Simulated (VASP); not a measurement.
# Na2Sc with vdW-DF-cx: from relaxation to properties, part 2 of 4

What structure does Na2Sc take at this level, and what are its properties? The cell is invented: other elements were put on sites of a known structure type. It may not be a known or stable phase.

VASP 6.6.1; vdW-DF-cx; plane waves and PAW (Na_pv, Sc_sv); invented cell.

Still holding for the runs below: This run has no spin polarisation. Its electron count is odd, so without a moment it is a metal by construction. The k-mesh is coarse for a metal.

So far. Step 3 (Rough relaxation of the start cell): It ends with a largest force of 0.017 eV/Å and a pressure of -0.01 GPa.

## Step 4: Full relaxation (vdW-DF-cx)

Properties are meant for the cell that this level of theory prefers, so cell and atoms are relaxed first (ISIF = 3) until forces and stress are small; EDIFFG sets the threshold.

INCAR reads:

```
SYSTEM = Na2Sc
PREC = Accurate
ENCUT = 400
EDIFF = 1E-06
NELM = 100
ISMEAR = -1
SIGMA = 0.05
LREAL = .FALSE.
ALGO = Normal
GGA = CX
AGGAC = 0
LUSE_VDW = .TRUE.
LASPH = .TRUE.
NBANDS = 18
LORBIT = 11
LWAVE = .FALSE.
LCHARG = .FALSE.
IBRION = 2
NSW = 60
ISIF = 3
EDIFFG = -0.01
```

POSCAR reads:

```
Na2Sc
1.0
    5.6580875231      0.0000000014      0.0000000000
   -2.8290437541      4.9000475293      0.0000000000
    0.0000000000      0.0000000000      3.2270827239
Na Sc
2 1
Direct
    0.3333333300      0.6666666700      0.4335240098
    0.6666666700      0.3333333300      0.5664759902
    0.0000000000      0.0000000000      0.0000000000
```

KPOINTS reads:

```
Automatic mesh
0
Gamma
4 4 6
0 0 0
```

PAW data sets: Na_pv and Sc_sv (PBE family, release 64).

The run is started by

```console
mpirun -np 1 vasp_std
```

Log:

```text
[... set-up lines as in an earlier step ...]
 entering main loop
       N       E                     dE             d eps       ncg     rms          rms(c)
DAV:   1     0.211856940385E+03    0.21186E+03   -0.11280E+04   656   0.119E+03
DAV:   2     0.850449957522E+01   -0.20335E+03   -0.20159E+03   648   0.425E+02
DAV:   3    -0.138241075665E+01   -0.98869E+01   -0.97690E+01   938   0.108E+02
DAV:   4    -0.164443571764E+01   -0.26202E+00   -0.26113E+00   944   0.202E+01
DAV:   5    -0.164998321295E+01   -0.55475E-02   -0.55428E-02   874   0.237E+00    0.498E+00
DAV:   6    -0.729104169427E+00    0.92088E+00   -0.69056E+00   870   0.145E+01    0.192E+00
DAV:   7    -0.627264844225E+00    0.10184E+00   -0.52006E-01  1048   0.474E+00    0.836E-01
DAV:   8    -0.604603863581E+00    0.22661E-01   -0.11611E-01   938   0.253E+00    0.331E-01
DAV:   9    -0.603859432465E+00    0.74443E-03   -0.12550E-02  1028   0.108E+00    0.125E-01
DAV:  10    -0.603855925896E+00    0.35066E-05   -0.15499E-03   892   0.310E-01    0.234E-02
DAV:  11    -0.603877474700E+00   -0.21549E-04   -0.67589E-05   864   0.753E-02    0.815E-03
DAV:  12    -0.603876936564E+00    0.53814E-06   -0.70904E-06   968   0.256E-02
   1 F= -.60387694E+00 E0= -.58706809E+00  d E =-.603877E+00
 curvature:   0.00 expect dE= 0.000E+00 dE for cont linesearch  0.000E+00
 trial: gam= 0.00000 g(F)=  0.762E-04 g(S)=  0.137E-02 ort = 0.000E+00 (trialstep = 0.100E+01)
 search vector abs. value=  0.145E-02
 bond charge predicted
       N       E                     dE             d eps       ncg     rms          rms(c)
DAV:   1    -0.609767820564E+00   -0.58903E-02   -0.20197E-01   800   0.697E+00    0.484E-01
DAV:   2    -0.606145216367E+00    0.36226E-02   -0.30394E-02  1002   0.172E+00    0.222E-01
DAV:   3    -0.605333608809E+00    0.81161E-03   -0.28451E-03   914   0.419E-01    0.138E-01
DAV:   4    -0.605055602606E+00    0.27801E-03   -0.55876E-04  1046   0.224E-01    0.207E-02
DAV:   5    -0.605048489900E+00    0.71127E-05   -0.35411E-05   988   0.739E-02    0.666E-03
DAV:   6    -0.605048522948E+00   -0.33049E-07   -0.10909E-06   444   0.101E-02
   2 F= -.60504852E+00 E0= -.58821321E+00  d E =-.117159E-02
[... from here on, the cycles between the ionic steps are left out ...]
   3 F= -.60589787E+00 E0= -.58894126E+00  d E =-.202094E-02
   4 F= -.60590034E+00 E0= -.58893739E+00  d E =-.202341E-02
   5 F= -.60600518E+00 E0= -.58905029E+00  d E =-.104834E-03
   6 F= -.60626758E+00 E0= -.58933718E+00  d E =-.367238E-03
   7 F= -.60655589E+00 E0= -.58967239E+00  d E =-.655547E-03
   8 F= -.60661621E+00 E0= -.58973236E+00  d E =-.603185E-04
   9 F= -.60679409E+00 E0= -.58991190E+00  d E =-.238200E-03
  10 F= -.60713869E+00 E0= -.59025761E+00  d E =-.582803E-03
  11 F= -.60776649E+00 E0= -.59088701E+00  d E =-.121060E-02
  12 F= -.60873577E+00 E0= -.59185360E+00  d E =-.217988E-02
  13 F= -.60998648E+00 E0= -.59308965E+00  d E =-.343059E-02
  14 F= -.60948498E+00 E0= -.59250181E+00  d E =-.292909E-02
  15 F= -.61019865E+00 E0= -.59327827E+00  d E =-.364276E-02
  16 F= -.61056442E+00 E0= -.59365824E+00  d E =-.365771E-03
  17 F= -.61085867E+00 E0= -.59396505E+00  d E =-.660025E-03
 curvature: -21.04 expect dE=-0.229E-02 dE for cont linesearch -0.742E-04
 ZBRENT: increasing intervall
 opt :   3.8928  next Energy=    -0.610936 (dE=-0.737E-03)
 bond charge predicted
       N       E                     dE             d eps       ncg     rms          rms(c)
DAV:   1    -0.603363400089E+00    0.74955E-02   -0.68105E+00   664   0.177E+01    0.330E-01
DAV:   2    -0.611417405410E+00   -0.80540E-02   -0.10510E-01   758   0.358E+00    0.183E-01
DAV:   3    -0.611144639403E+00    0.27277E-03   -0.32987E-03   816   0.544E-01    0.937E-02
DAV:   4    -0.611038573691E+00    0.10607E-03   -0.45655E-04   958   0.271E-01    0.198E-02
DAV:   5    -0.611031887301E+00    0.66864E-05   -0.34042E-05   754   0.808E-02    0.949E-03
DAV:   6    -0.611031552516E+00    0.33478E-06   -0.31614E-06   688   0.189E-02
  18 F= -.61103155E+00 E0= -.59415557E+00  d E =-.832905E-03
 curvature: -21.84 expect dE=-0.981E-04 dE for cont linesearch -0.340E-05
 trial: gam= 0.00871 g(F)=  0.166E-06 g(S)=  0.432E-05 ort =-0.378E-04 (trialstep = 0.150E+01)
 search vector abs. value=  0.453E-05
 reached required accuracy - stopping structural energy minimisation
```

Wall time 26 min (1 MPI rank of AMD EPYC 7R43, shared host); peak memory 0.38 GiB.

Parts of OUTCAR (step 4):

```text
  LATTYP: Found a hexagonal cell.
 ALAT       =     5.6580875231
 C/A-ratio  =     0.5703486754

The static configuration has the point symmetry D_3d.

 Found     18 irreducible k-points:

   k-points           NKPTS =     18   k-points in BZ     NKDIM =     18   number of bands    NBANDS=     18

   dimension x,y,z NGX =    40 NGY =   40 NGZ =   24
   dimension x,y,z NGXF=    80 NGYF=   80 NGZF=   48

   ENCUT  =  400.0 eV  29.40 Ry    5.42 a.u.   9.23  9.23  5.26*2*pi/ulx,y,z

   NELECT =      25.0000    total number of electrons

 E-fermi :   1.4830

 k-point     1 :       0.0000    0.0000    0.0000
  band No.  band energies     occupation
    ...
     10     -22.7349      2.00000
     11      -2.6006      2.00000
     12       1.1824      1.99512
     13       1.5167      0.67549
     14       1.5167      0.67546
     15       3.0523      0.00000
     16       3.0523      0.00000
     17       3.6442      0.00000
     18       3.6442      0.00000

 k-point     2 :       0.2500    0.0000    0.0000
  band No.  band energies     occupation
    ...
      9     -22.7401      2.00000
     10     -22.7330      2.00000
     11      -2.2056      2.00000
     12       0.6241      2.00000
     13       1.1603      1.99686
     14       1.6399      0.08324
     15       2.3140      0.00000
     16       2.6817      0.00000
     17       3.6330      0.00000
     18       3.6405      0.00000

Total vdW correction in eV:      5.7920343

  Total        0.0114684      0.0114684     -0.0024282      0.0000000      0.0000000     -0.0000000
  in kB        0.2047272      0.2047272     -0.0433468      0.0000000      0.0000000     -0.0000000
  external PRESSURE =       0.1220358 kB  Pullay stress =       0.0000000 kB

  energy-cutoff  :      400.00
  volume of cell :       89.75
      direct lattice vectors                 reciprocal lattice vectors
     5.689473761  0.000000001 -0.000000000     0.175763180  0.101476919  0.000000000
    -2.844736873  4.927228808  0.000000000    -0.000000000  0.202953839 -0.000000000
    -0.000000000  0.000000000  3.201567695     0.000000000 -0.000000000  0.312346980

 POSITION                                       TOTAL-FORCE (eV/Angst)
 -----------------------------------------------------------------------------------
     -0.00000      3.28482      1.59588         0.000000     -0.000000     -0.001310
      2.84474      1.64241      1.60569        -0.000000      0.000000      0.001310
      2.84474      4.92723      0.00000        -0.000000      0.000000      0.000000
 -----------------------------------------------------------------------------------
    total drift:                                0.000000     -0.000000     -0.000000

  FREE ENERGIE OF THE ION-ELECTRON SYSTEM (eV)
  ---------------------------------------------------
  free  energy   TOTEN  =        -0.6110315525 eV

  energy  without entropy=       -0.5772795782  energy(sigma->0) =       -0.59415557

Total vdW correction in eV:      5.7920443

 total charge
# of ion       s       p       d       tot
------------------------------------------
    1        0.112   5.980   0.000   6.092
    2        0.112   5.980   0.000   6.092
    3        2.273   6.032   0.956   9.261
--------------------------------------------------
tot          2.496  17.992   0.956  21.445

[... 2 parts as in an earlier step ...]

[... 7 further parts left out ...]
```

Step by step:

```csv
step,energy less that of the first step (eV),largest force (eV/Å),pressure (GPa),volume (Å³)
1,0.0000,0.0281,0.09,89.47
2,-0.0012,0.0274,0.03,89.68
3,-0.0020,0.0264,-0.02,90.04
4,-0.0020,0.0263,-0.03,90.06
5,-0.0021,0.0252,-0.01,89.99
6,-0.0024,0.0248,0.02,89.76
7,-0.0027,0.0242,0.13,89.31
8,-0.0027,0.0234,0.16,89.32
9,-0.0029,0.0232,0.12,89.34
10,-0.0033,0.0217,0.10,89.39
11,-0.0039,0.0190,0.06,89.49
12,-0.0049,0.0153,0.05,89.68
13,-0.0061,0.0097,-0.04,90.07
14,-0.0056,0.0005,-0.21,90.84
15,-0.0063,0.0082,-0.11,90.33
16,-0.0067,0.0048,-0.08,90.20
17,-0.0070,0.0021,-0.05,90.05
18,-0.0072,0.0013,0.01,89.75
```

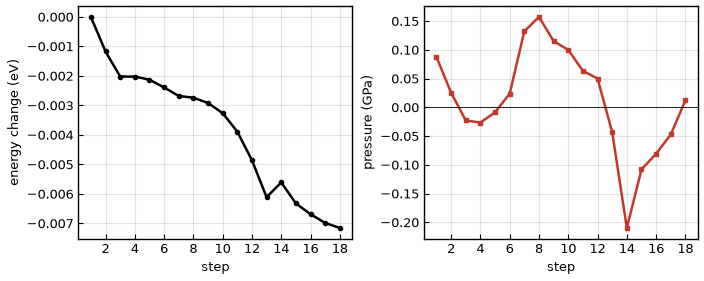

Energy and pressure along the relaxation.

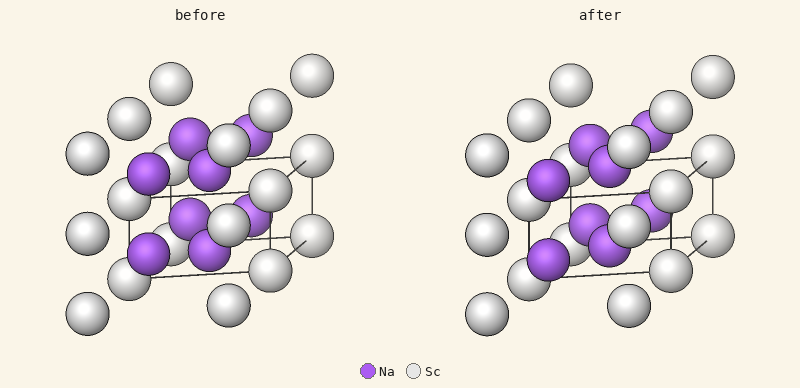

Before and after, at one scale.

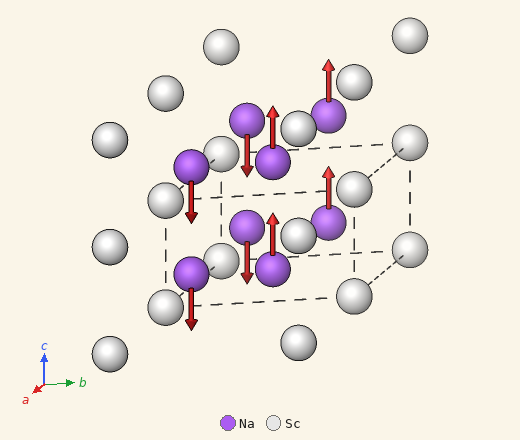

Displacements in the relaxation, exaggerated, measured against the changing cell; the longest in the cell stands for 0.21 Å. 2×1×2 cells are drawn. Some periodic images of atoms are drawn too.

```csv
"conventional cell, symmetrised",before,after,change
a (Å),5.658,5.689,+0.6 %
b (Å),5.658,5.689,+0.6 %
c (Å),3.227,3.202,-0.8 %
volume (Å³/atom),29.82,29.92,+0.3 %
```

The atoms that moved most (Å, as changes of fractional coordinates times the final cell):

```csv
atom,dx,dy,dz,length
Na1,0.000,0.000,0.208,0.208
Na2,0.000,0.000,-0.208,0.208
```

The relaxed structure:

```xyz
3
Lattice="5.6895 0.0000 0.0000 -2.8447 4.9272 0.0000 0.0000 0.0000 3.2016" Properties=species:S:1:pos:R:3 pbc="T T T"
Na    0.0000    3.2848    1.5959
Na    2.8447    1.6424    1.6057
Sc    0.0000    0.0000    0.0000
```

This step gave:

```
irreducible k-points            : 18
free energy (TOTEN)             : -0.6110 eV
energy at zero smearing         : -0.5942 eV
Fermi energy                    : 1.483 eV
pressure                        : 0.01220 GPa
SCF cycles over all ionic steps : 109
```

It ends with a largest force of 0.001 eV/Å and a pressure of 0.01 GPa.

## Step 5: Single point with fields (vdW-DF-cx)

A single point on the relaxed cell gives a clean self-consistent state, with density, ELF and potential written out.

INCAR: that of step 4 with these lines changed.

```diff
@@ -16,6 +16,5 @@
 LWAVE = .FALSE.
-LCHARG = .FALSE.
-IBRION = 2
-NSW = 60
-ISIF = 3
-EDIFFG = -0.01
+LCHARG = .TRUE.
+ISIF = 2
+LELF = .TRUE.
+LVHAR = .TRUE.
```

POSCAR reads:

```
Na2Sc
1.0
    5.6894737600      0.0000000000      0.0000000000
   -2.8447368800      4.9272288100      0.0000000000
    0.0000000000      0.0000000000      3.2015676900
Na Sc
2 1
Direct
    0.3333333330      0.6666666670      0.5000000000
    0.6666666670      0.3333333330      0.5000000000
    0.0000000000      0.0000000000      0.0000000000
```

KPOINTS is that of step 4.

The cell reached was symmetrised within 0.01 Å before this step, which raises the operations from 12 to 24, which the run then keeps.

The run is started by

```console
mpirun -np 1 vasp_std
```

Log:

```text
[... set-up lines as in an earlier step ...]
 entering main loop
       N       E                     dE             d eps       ncg     rms          rms(c)
DAV:   1     0.215171674683E+03    0.21517E+03   -0.11215E+04   592   0.117E+03
DAV:   2     0.821930655214E+01   -0.20695E+03   -0.20493E+03   576   0.432E+02
DAV:   3    -0.133410061727E+01   -0.95534E+01   -0.93252E+01   798   0.107E+02
DAV:   4    -0.162466935140E+01   -0.29057E+00   -0.28751E+00   792   0.207E+01
DAV:   5    -0.163471552997E+01   -0.10046E-01   -0.10032E-01   826   0.342E+00    0.497E+00
DAV:   6    -0.743020701199E+00    0.89169E+00   -0.67733E+00   778   0.144E+01    0.197E+00
DAV:   7    -0.635368997619E+00    0.10765E+00   -0.54842E-01   922   0.482E+00    0.857E-01
DAV:   8    -0.612176640910E+00    0.23192E-01   -0.11911E-01   844   0.261E+00    0.337E-01
DAV:   9    -0.611450527303E+00    0.72611E-03   -0.12470E-02   928   0.109E+00    0.127E-01
DAV:  10    -0.611463817934E+00   -0.13291E-04   -0.14788E-03   792   0.305E-01    0.239E-02
DAV:  11    -0.611485222224E+00   -0.21404E-04   -0.69413E-05   856   0.762E-02    0.769E-03
DAV:  12    -0.611484739517E+00    0.48271E-06   -0.61024E-06   644   0.190E-02
   1 F= -.61148474E+00 E0= -.59460766E+00  d E =-.337542E-01
```

The job ended after 2 min (1 MPI rank; peak memory 0.37 GiB).

OUTCAR, selected parts (step 5):

```text
  LATTYP: Found a hexagonal cell.
 ALAT       =     5.6894737600
 C/A-ratio  =     0.5627177179

 Subroutine GETGRP returns: Found 24 space group operations
 (whereof 24 operations were pure point group operations)

The static configuration has the point symmetry D_6h.

 Found     16 irreducible k-points:

   k-points           NKPTS =     16   k-points in BZ     NKDIM =     16   number of bands    NBANDS=     18

   ENCUT  =  400.0 eV  29.40 Ry    5.42 a.u.   9.28  9.28  5.22*2*pi/ulx,y,z

   NELECT =      25.0000    total number of electrons

 E-fermi :   1.4830

 k-point     1 :       0.0000    0.0000    0.0000
  band No.  band energies     occupation
    ...
     10     -22.7361      2.00000
     11      -2.6007      2.00000
     12       1.1824      1.99511
     13       1.5166      0.67596
     14       1.5166      0.67593
     15       3.0523      0.00000
     16       3.0523      0.00000
     17       3.6440      0.00000
     18       3.6440      0.00000

 k-point     2 :       0.2500    0.0000    0.0000
  band No.  band energies     occupation
    ...
      9     -22.7413      2.00000
     10     -22.7343      2.00000
     11      -2.2056      2.00000
     12       0.6241      2.00000
     13       1.1602      1.99686
     14       1.6398      0.08331
     15       2.3140      0.00000
     16       2.6817      0.00000
     17       3.6329      0.00000
     18       3.6403      0.00000

Total vdW correction in eV:      5.7920425

  Total        0.0358158      0.0358158      0.0164798      0.0000000      0.0000000      0.0000000
  in kB        0.6393631      0.6393631      0.2941886      0.0000000      0.0000000      0.0000000
  external PRESSURE =       0.5243050 kB  Pullay stress =       0.0000000 kB

  energy-cutoff  :      400.00
  volume of cell :       89.75
      direct lattice vectors                 reciprocal lattice vectors
     5.689473760  0.000000000  0.000000000     0.175763180  0.101476919  0.000000000
    -2.844736880  4.927228810  0.000000000     0.000000000  0.202953838  0.000000000
     0.000000000  0.000000000  3.201567690     0.000000000  0.000000000  0.312346980

 POSITION                                       TOTAL-FORCE (eV/Angst)
 -----------------------------------------------------------------------------------
     -0.00000      3.28482      1.60078        -0.000000     -0.000000      0.000000
      2.84474      1.64241      1.60078         0.000000      0.000000     -0.000000
      0.00000      0.00000      0.00000        -0.000000      0.000000      0.000000
 -----------------------------------------------------------------------------------
    total drift:                               -0.000000      0.000000      0.000000

  FREE ENERGIE OF THE ION-ELECTRON SYSTEM (eV)
  ---------------------------------------------------
  free  energy   TOTEN  =        -0.6114847395 eV

  energy  without entropy=       -0.5777305725  energy(sigma->0) =       -0.59460766

Total vdW correction in eV:      5.7920320

[... 2 parts as in an earlier step ...]

[... 7 further parts left out ...]
```

This step gave:

| Item | Value |
| --- | --- |
| SCF cycles | 12 |
| irreducible k-points | 16 |
| symmetry operations | 24 |
| free energy (TOTEN) | -0.6115 eV |
| energy at zero smearing | -0.5946 eV |
| pressure | 0.05243 GPa |

Valence electrons inside each PAW sphere by angular momentum. Sphere charges, by row:

```csv
atom,s (e),p (e),d (e),tot (e)
Na1,0.112,5.98,0,6.092
Na2,0.112,5.98,0,6.092
Sc3,2.273,6.032,0.956,9.261
```

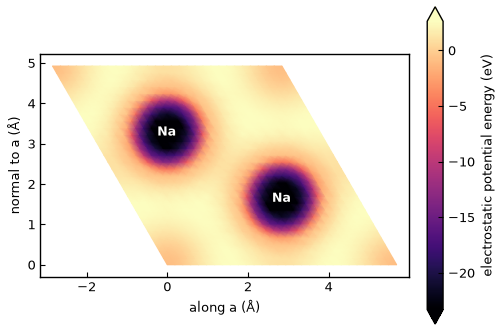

Electrostatic potential energy in the ab plane at fractional z = 0.500, with atoms of Na within 0.2 Å of it. With pseudopotentials it is smooth inside the atoms' cores, unlike the true potential.

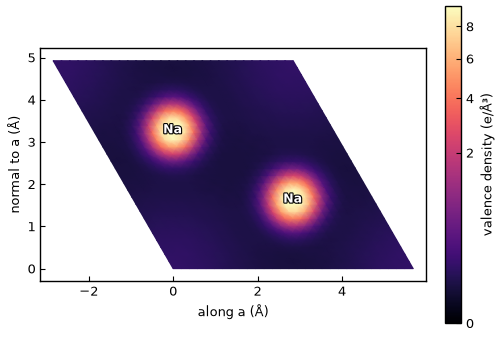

Valence density in the ab plane at fractional z = 0.500, with atoms of Na within 0.2 Å of it. It is the smooth field of the valence electrons, not physical close to the nuclei. The colour scale is stretched toward low values.

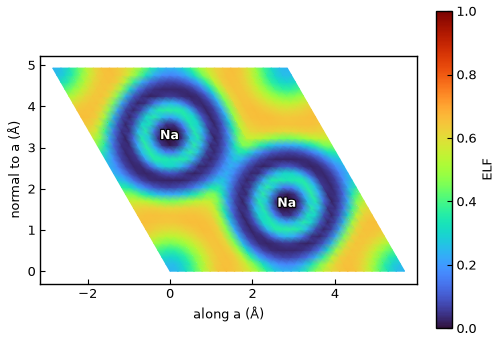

ELF in the ab plane at fractional z = 0.500, with atoms of Na within 0.2 Å of it. It is the smooth field of the valence electrons, not physical close to the nuclei.

In this run the pressure is 0.05 GPa, small enough to go on.

[end of part 2 of 4]

[Lines on the potential files, build, host, timing and source positions are cut from VASP's logs without a mark.]

[Logs are printed without paths, hosts, clocks, repeated set-up lines and the standing remarks that a program may print on its own settings, such as how far it seeks lower states.]

[Hosts, paths, dates, database ids (printed as entryN), source tags and the programs' standing remarks are cut or masked in the printed files.]

[A measured line is paired with the nearest computed mode of its activity, which favours agreement.]

[In band tables of VASP the shares of atoms and orbitals are scaled to a sum of 1 inside the atoms' spheres.]
